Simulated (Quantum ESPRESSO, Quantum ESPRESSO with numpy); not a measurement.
# Carriers in Si (3C polytype, cell built by hand), part 6 of 6

Wanted: the gap, valleys, effective masses and constant-relaxation-time transport of Si (3C polytype, cell built by hand).

Quantum ESPRESSO 7.5; DFT PBEsol, scalar-relativistic, plane waves, GBRV ultrasoft pseudopotentials.

So far. Step 6 (Bands along a path): On this path the gap is indirect, 0.47 eV, with the valence top at Γ and the conduction bottom between Γ and X. The least direct gap is 2.52 eV. Step 9 (Curvature at the band edges): The refined gap is 0.466 eV, 11 meV under the value on the ground-state mesh, which misses an extremum. The valence top is threefold here, which spin–orbit coupling would split.

### Step 10. Transport from the interpolated bands

Boltzmann transport with one relaxation time: doping only moves the chemical potential, and τ drops out of the Seebeck and Hall coefficients.

This step: DFT PBEsol, scalar-relativistic, plane waves, GBRV ultrasoft pseudopotentials (Quantum ESPRESSO with numpy post-processing).

Numbers from this step:

```yaml
hole_density_of_states_mass_at_300_k: 0.96 m_e, all valleys
electron_density_of_states_mass_at_300_k: 1.07 m_e, all valleys; rough where light
gap_used: 0.4655 eV
```

Rigid bands, constant relaxation time; rows that the mesh does not resolve are left out; x, y and z agree. Transport, by row, the first 40 of 48 rows:

```
T (K)  doping (cm^-3, + holes)  mu - E_VBM (eV)  S x (uV/K)  sigma/tau x (1/(Ω m s))  kappa_e/tau x (W/(m K s))  S² sigma/tau x (W/(m K² s))  R_H, B along z (cm³/C)  Lorenz number (1e-8 V²/K²)  conductivity mass (m_e)  minority/majority carriers  mean S with tau ~ 1/DOS (uV/K)
  300                 -1.00e21           0.7295       -46.9                  8.15e19                    5.73e14                      1.79e11                -0.00382                        2.35                    0.346                    1.30e-14                           -30.9
  300                 -3.00e20            0.599       -80.6                  2.69e19                    1.90e14                      1.74e11                 -0.0156                        2.35                    0.315                    6.80e-12                           -36.1
  300                 -1.00e20           0.5258      -135.1                  9.63e18                    6.03e13                      1.76e11                 -0.0521                        2.09                    0.293                    3.50e-10                           -93.1
  300                 -3.00e19           0.4758      -224.2                  2.96e18                    1.68e13                      1.49e11                  -0.178                        1.89                    0.286                     8.00e-9                            -184
  300                 -1.00e19           0.4419        -315                  9.90e17                    5.42e12                      9.83e10                  -0.536                        1.82                    0.285                     8.90e-8                          -274.8
  300                 -3.00e18           0.4089      -417.5                  2.98e17                    1.61e12                      5.19e10                   -1.79                         1.8                    0.284                     1.10e-6                          -377.1
  300                 -1.00e18           0.3799      -511.8                  9.92e16                    5.34e11                      2.60e10                   -5.36                        1.79                    0.284                     9.80e-6                          -471.4
  300                 -1.00e17           0.3202      -708.1                  9.94e15                    6.47e10                       4.99e9                   -53.4                        2.17                    0.284                     9.90e-4                          -667.4
  300                  1.00e17           0.1412       722.5                  9.30e15                    6.99e10                       4.86e9                    61.9                        2.51                    0.303                     9.90e-4                           632.5
  300                  1.00e18           0.0814       526.6                  9.30e16                    5.78e11                      2.58e10                    6.21                        2.07                    0.303                     9.80e-6                           436.4
  300                  3.00e18           0.0523       432.8                  2.80e17                    1.73e12                      5.25e10                    2.06                        2.06                    0.302                     1.10e-6                           343.2
  300                  1.00e19           0.0189       331.8                  9.44e17                    5.73e12                      1.04e11                   0.611                        2.02                    0.299                     8.70e-8                           244.7
  300                  3.00e19          -0.0153       243.7                  2.89e18                    1.68e13                      1.72e11                   0.198                        1.94                    0.292                     7.70e-9                           166.2
  300                  1.00e20          -0.0622       152.9                  9.80e18                    5.43e13                      2.29e11                  0.0555                        1.85                    0.288                    3.80e-10                           109.6
  300                  3.00e20          -0.1303          76                  2.82e19                    1.73e14                      1.63e11                   0.017                        2.04                      0.3                    9.10e-12                            60.8
  300                  1.00e21          -0.2892        33.5                  7.91e19                    5.74e14                      8.90e10                 0.00461                        2.42                    0.356                    5.80e-15                            14.5
  600                 -1.00e21           0.7203       -88.2                  8.10e19                    1.09e15                      6.30e11                -0.00382                        2.24                    0.348                     7.40e-8                             -55
  600                 -3.00e20           0.5764      -149.7                  2.60e19                    3.41e14                      5.83e11                 -0.0148                        2.18                    0.325                     4.00e-6                           -91.6
  600                 -1.00e20            0.489      -223.9                  9.05e18                    1.14e14                      4.54e11                 -0.0478                         2.1                    0.311                     6.50e-5                          -163.3
  600                 -3.00e19           0.4148      -318.7                  2.77e18                    3.59e13                      2.81e11                  -0.163                        2.16                    0.306                     9.10e-4                          -258.7
  600                 -1.00e19           0.3548        -401                  9.41e17                    1.86e13                      1.51e11                  -0.477                         3.3                    0.302                      0.0086                          -341.9
  600                 -3.00e18           0.2954      -412.1                  3.29e17                    2.53e13                      5.59e10                   -1.17                        12.8                        -                       0.084                          -359.6
  600                 -1.00e18           0.2572      -240.7                  1.99e17                    3.78e13                      1.16e10                      -1                        31.6                        -                        0.36                          -207.9
  600                 -1.00e17           0.2338       -25.2                  1.77e17                    4.20e13                       1.13e8                 0.00347                        39.6                        -                         0.9                             -16
  600                  1.00e17           0.2283        30.3                  1.77e17                    4.20e13                       1.63e8                   0.291                        39.5                        -                         0.9                            33.2
  600                  1.00e18           0.2049         245                  2.00e17                    3.76e13                      1.20e10                    1.26                        31.3                        -                        0.36                           222.2
  600                  3.00e18           0.1667       414.7                  3.31e17                    2.47e13                      5.69e10                    1.31                        12.5                        -                       0.084                           367.3
  600                  1.00e19           0.1074       402.4                  9.48e17                    1.68e13                      1.54e11                   0.526                        2.95                      0.3                      0.0086                           347.4
  600                  3.00e19           0.0476       318.9                  2.80e18                    3.04e13                      2.85e11                   0.179                        1.81                    0.302                     9.10e-4                           266.7
  600                  1.00e20          -0.0262       219.5                  9.25e18                    9.58e13                      4.46e11                  0.0526                        1.73                    0.305                     6.60e-5                           177.4
  600                  3.00e20          -0.1147         134                  2.67e19                    3.04e14                      4.80e11                  0.0167                        1.89                    0.316                     4.00e-6                           102.5
  600                  1.00e21          -0.2806        68.1                  7.84e19                    1.07e15                      3.64e11                 0.00464                        2.27                    0.359                     4.80e-8                            36.6
  900                 -1.00e21           0.7035      -123.6                  8.04e19                    1.56e15                      1.23e12                -0.00377                        2.15                     0.35                     1.90e-5                             -81
  900                 -3.00e20            0.541      -199.8                  2.53e19                    4.89e14                      1.01e12                  -0.014                        2.14                    0.334                     5.20e-4                          -138.4
  900                 -1.00e20            0.433      -276.9                  8.76e18                    2.09e14                      6.71e11                 -0.0432                        2.66                    0.324                      0.0062                          -210.8
  900                 -3.00e19           0.3361      -314.5                  3.00e18                    2.07e14                      2.97e11                  -0.113                        7.67                        -                       0.068                          -249.6
  900                 -1.00e19           0.2739      -202.5                  1.73e18                    3.01e14                      7.10e10                  -0.107                        19.3                        -                        0.33                            -151
  900                 -3.00e18           0.2436       -73.8                  1.52e18                    3.35e14                       8.29e9                 -0.0276                        24.5                        -                         0.7                           -39.4
  900                 -1.00e18           0.2345       -28.4                  1.50e18                    3.39e14                       1.21e9                 0.00479                        25.1                        -                        0.89                            -0.7
  900                 -1.00e17           0.2303        -7.5                  1.50e18                    3.39e14                     83600000                  0.0198                        25.1                        -                        0.99                              17
```

Mean of the diagonal. Table of Seebeck coefficient by p-type doping:

```
p-type doping (cm^-3)  300 K (μV/K)  600 K (μV/K)  900 K (μV/K)
               1.0e17           722          30.3          -2.8
               1.0e18           527           245          18.1
               3.0e18           433           415          63.4
               1.0e19           332           402           191
               3.0e19           244           319           300
               1.0e20           153           220           259
               3.0e20            76           134           177
               1.0e21          33.5          68.1          99.8
```

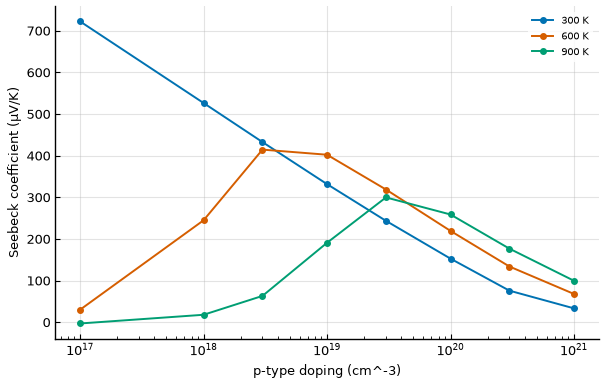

Seebeck coefficient against p-type doping.

Density of states against energy, zero at the valence-band maximum; read off at these points:

```
energy (eV)  density of states (states/eV/cell)
      -1.40                                1.22
      -1.32                                1.21
      -1.24                                1.17
      -1.20                                1.09
      -1.00                               0.649
      -0.80                               0.479
      -0.60                               0.393
      -0.40                               0.275
      -0.20                               0.173
       0.00                               0.009
       0.20                                   0
       0.40                                   0
       0.60                               0.156
       0.80                               0.307
       1.00                                0.44
       1.20                               0.491
       1.40                               0.623
       1.60                               0.827
       1.80                               0.986
       1.84                                1.17
       1.94                                1.17
```

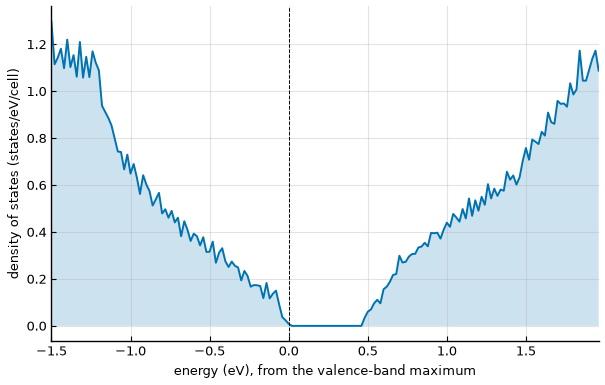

Density of states, plotted against energy.

The hot, lightly doped rows show conduction by both carriers. Its onset is set by the gap, which a semilocal level does not get right.

Settings: bands on 18×18×18 points, 1247 star functions (5 a point), sums on 108×108×108; no shift of the gap.

The thermal density-of-states mass of electrons, 1.1 mₑ, agrees with 1.1 mₑ from the curvature and the valley count.

### Step 11. What came out

```json
{
  "gap": "0.466 eV, indirect",
  "valence-band maximum": "Γ",
  "conduction-band minimum": "Γ–X at 0.84",
  "electron masses (mₑ)": "0.189, 0.189, 0.941",
  "electron valleys": "6",
  "hole masses along [100], from the top branch down (mₑ)": "0.26, 0.26, 0.166",
  "hole masses along [111], from the top branch down (mₑ)": "0.656, 0.656, 0.0936",
  "Seebeck coefficient at 300 K, n-type 1e19 cm⁻³ (x, y, z)": "-315, -315, -315 µV/K",
  "Seebeck coefficient at 300 K, p-type 1e19 cm⁻³ (x, y, z)": "332, 332, 332 µV/K"
}
```

What this shows: Si (3C polytype, cell built by hand) has an indirect gap of 0.47 eV at this level, from Γ to Γ–X at 0.84, with conductivity masses of 0.26 mₑ (from the curvature) for electrons and 0.30 mₑ (thermal average) for holes. The conduction valley is strongly anisotropic: its heaviest mass is 5.0 times its lightest. The valence top is 3-fold degenerate, so holes have several branches whose masses depend on direction. At 1e20 cm⁻³ and 300 K the power factor over τ is larger for holes, by a factor of 1.3; equal relaxation times are assumed, which favours heavy bands. At low doping and high temperature, carriers excited across this gap cut the Seebeck coefficient and raise the Lorenz number. Between 1e17 and 1e18 cm⁻³ the Seebeck coefficient of holes falls by 196 µV/K, the (k/e) ln 10 = 198 µV/K a decade of a non-degenerate gas. Semilocal functionals usually give gaps that are too small, and light masses that are too light along with them. Without spin–orbit coupling the valence top is threefold; the coupling would split off one band and change the heavy-hole masses. The cell was built by hand with ideal stacking and relaxed free-standing, without a substrate.

Calculation against experiment:

| quantity | measured | PBEsol GBRV ultrasoft, Quantum ESPRESSO |
| --- | --- | --- |
| band gap (least gap) (eV) | 1.12 | 0.47 (-0.65 eV) |

Measured values from pmc:6179974 (2018).

How well it matches: The band gap is off by -0.65 eV: a clear miss. Local and semilocal functionals usually give gaps below the measured ones. An optical gap can lie under the band gap by the exciton's binding. Zero-point and thermal motion shift the measured gap.

Wall times in the study that this comes from, which may hold more runs than are used here (Quantum ESPRESSO's pw.x, PBEsol, Si, 2 atoms, cutoff 40 Ry), all on 4 MPI ranks of Intel Xeon at 2.70GHz, shared host:

| run | k-mesh | dense mesh | runs | wall time |
| --- | --- | --- | --- | --- |
| SCF | 6×6×6 | – | 1 | 3.6 s |
| cell relaxation | 10×10×10 | – | 1 | 11 s |
| SCF | 10×10×10 | – | 1 | 3.9 s |
| states at fixed density | 18×18×18 | 18×18×18 | 1 | 9.3 s |
| bands at fixed density | – | – | 4 | 2.6 to 8.2 s each |

Each time is that of one step. Some steps read the files of earlier runs, which need not all be listed here.

[Launcher and loader lines and one remark on files are left out of these logs.]

[Logs are printed without paths, hosts, clocks, repeated set-up lines and the standing remarks that a program may print on its own settings, such as how far it seeks lower states.]

[Hosts, paths, dates, database ids (printed as entryN), source tags and the programs' standing remarks are cut or masked in the printed files.]
